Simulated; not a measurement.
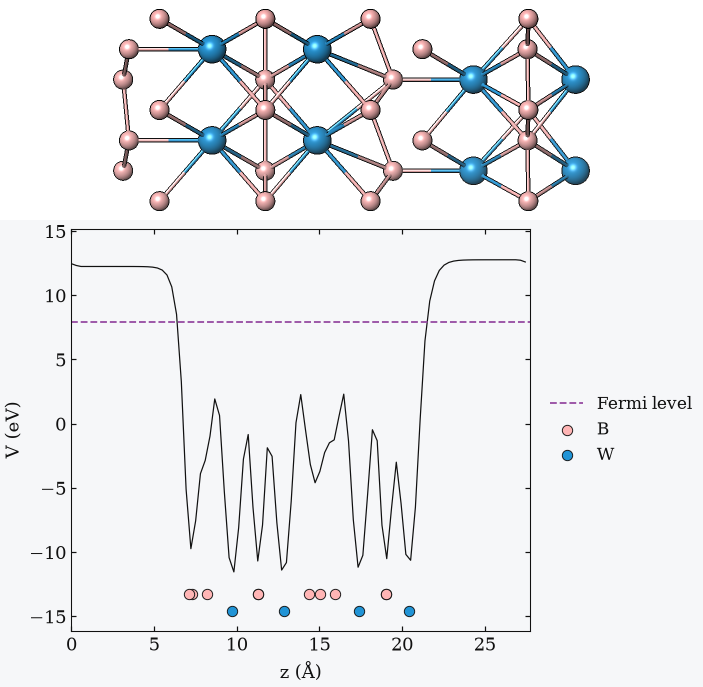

Plane-averaged electrostatic potential energy of an electron across the slab; circles at the bottom mark the heights of the atoms. The structure is drawn too.

The input:

```
crystal:
  lattice:
    - [3.0950834875, 0.0, 0.0]
    - [-1.5475417438, 2.680420927, 0.0]
    - [0.0, 0.0, 27.7398726999]
  atoms:
    - { symbol: B, position: [0.6666666667, 0.3333333333, 0.2629292299] }
    - { symbol: B, position: [0.3333333333, 0.6666666667, 0.2567733215] }
    - { symbol: B, position: [0.0, 0.0, 0.2953028839] }
    - { symbol: W, position: [0.6666666667, 0.3333333333, 0.3510447498] }
    - { symbol: B, position: [0.0, 0.0, 0.4073822276] }
    - { symbol: B, position: [0.3333333333, 0.6666666667, 0.4072953253] }
    - { symbol: W, position: [0.6666666667, 0.3333333333, 0.4624713794] }
    - { symbol: B, position: [0.3333333333, 0.6666666667, 0.5427192053] }
    - { symbol: B, position: [0.0, 0.0, 0.5189177585] }
    - { symbol: B, position: [0.6666666667, 0.3333333333, 0.5738951672] }
    - { symbol: W, position: [0.3333333333, 0.6666666667, 0.6279168881] }
    - { symbol: B, position: [0.6666666667, 0.3333333333, 0.6852935632] }
    - { symbol: B, position: [0.0, 0.0, 0.6861278935] }
    - { symbol: W, position: [0.3333333333, 0.6666666667, 0.7361979719] }
basis:
  ecutwfc: 420
kpoints:
  mp_grid: { grid: [12, 12, 1] }
  band_path:
    path:
      - [0.5, 0, 0]
      - [0, 0, 0]
      - [0.3333333333333, 0.3333333333333, 0]
      - [0.5, 0, 0]
    npoints: 12
hamiltonian:
  xc: pbe
scf:
  occupations: { method: gaussian, width: 0.1 }
  n_extra_bands: 68
output:
  forces: true
  eigenvalues: true
  populations: true
  fatbands: true
magnetization:
  noncollinear: true
  spin_orbit: true
efield:
  axis: 3
  dipole_correction: true
  ramp_width: 0.04
```

Command:
```bash
dft run input.yaml --threads 2 --pin off --max-ram 5632MiB --backend cpu --events-out ev --progress --plain --runs-dir out
```

**What is the work function?**

The work function is 4.82 eV at the right face and 4.30 eV at the left.

**How thick are slab and vacuum?**

The outermost atoms are 13.3 Å apart, which leaves 14.4 Å of vacuum in a cell 27.7 Å high.

Timing: the PBE single point with spin-orbit coupling behind this (14 atoms in its input) needed 13 min (wall time) on 2 threads of Arm Neoverse V1, with a peak memory of 2.4 GiB. The host was shared, so the time is rough. The program was a development build.
